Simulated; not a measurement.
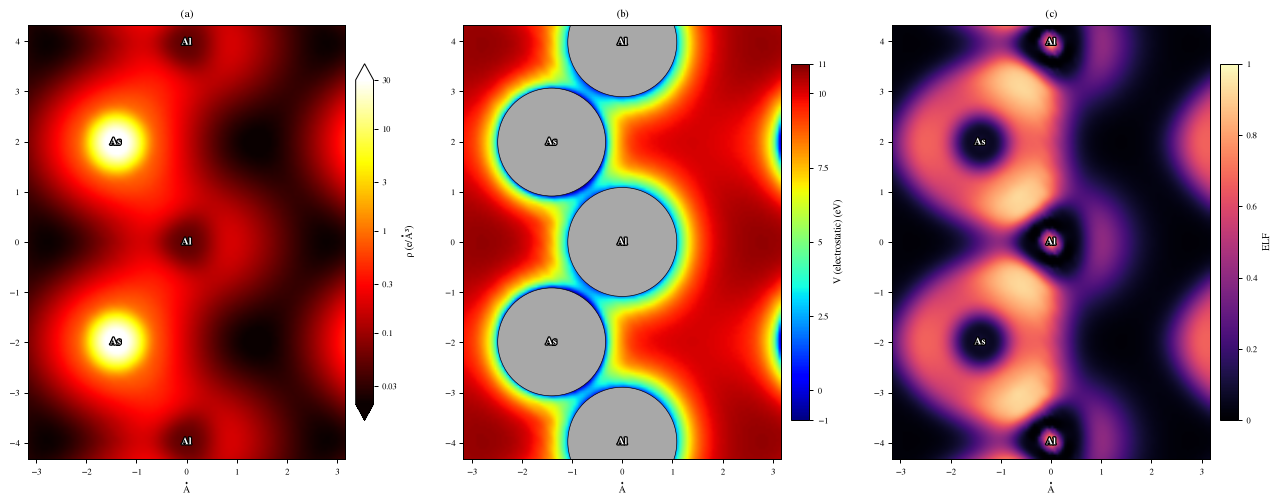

Figure 1: AlAs. (a) valence electron density; (b) electrostatic potential (local pseudopotential plus Hartree) felt by an electron; (c) electron localisation function on the (011) plane of the conventional cell. Grey discs cover the atomic cores in the potential map.

Space group F-43m; PAW files of the earlier set (soft_1).

Level of theory: DFT LDA, scalar-relativistic, plane waves, PAW.

In a PAW calculation such maps are meaningful between the atoms, not at the nuclei.

Input file:

```
crystal:
  lattice:
    - [0.0, 2.8144367102, 2.8144367102]
    - [2.8144367102, 0.0, 2.8144367102]
    - [2.8144367102, 2.8144367102, 0.0]
  atoms:
    - { symbol: Al, position: [0.0, 0.0, 0.0] }
    - { symbol: As, position: [0.75, 0.75, 0.75] }
basis:
  ecutwfc: 420
kpoints:
  mp_grid: { grid: [8, 8, 8] }
hamiltonian:
  xc: lda
  pseudopotentials: { kind: paw, paw: { folder: soft_1 } }
scf:
  occupations: { method: gaussian, width: 0.05 }
output:
  forces: true
  stress: true
  eigenvalues: true
  write_density: true
  write_potential: true
  elf: true
  volumetric_format: npy
```

Command:

```sh
dft run input.yaml --threads 1 --pin off --max-ram 2048MiB --backend cpu --events-out ev --progress --plain --runs-dir out
```

Below, planes, directions and counts refer to the conventional cell (a = 5.63 Å, b = 5.63 Å, c = 5.63 Å, α = 90.00°, β = 90.00°, γ = 90.00°).

Interpret the plot.

The plane passes through Al and As nuclei.
Al–As (2.44 Å): the density is about 0.48 e/Å³ at the midpoint; the ELF peaks at about 0.90 between the atoms (a shared electron pair).
Between the atoms the lowest density in this plane is 0.02 e/Å³.
Outside the cores the potential energy rises away from the atoms and is highest about 2.4 Å from the nearest atoms; its zero is arbitrary.

Does the calculation make it a metal, or give it a gap?

It is gapped, with a Kohn–Sham gap of 1.3 eV on the k-point mesh (the band edges may lie off the mesh, which would make the gap smaller).

Cost: the LDA single point behind this (2 atoms in its input) took 5.1 s of wall time on one thread of Arm Neoverse N1, with a peak memory of 0.28 GiB. The host was shared, so the time is rough. The program was a development build.
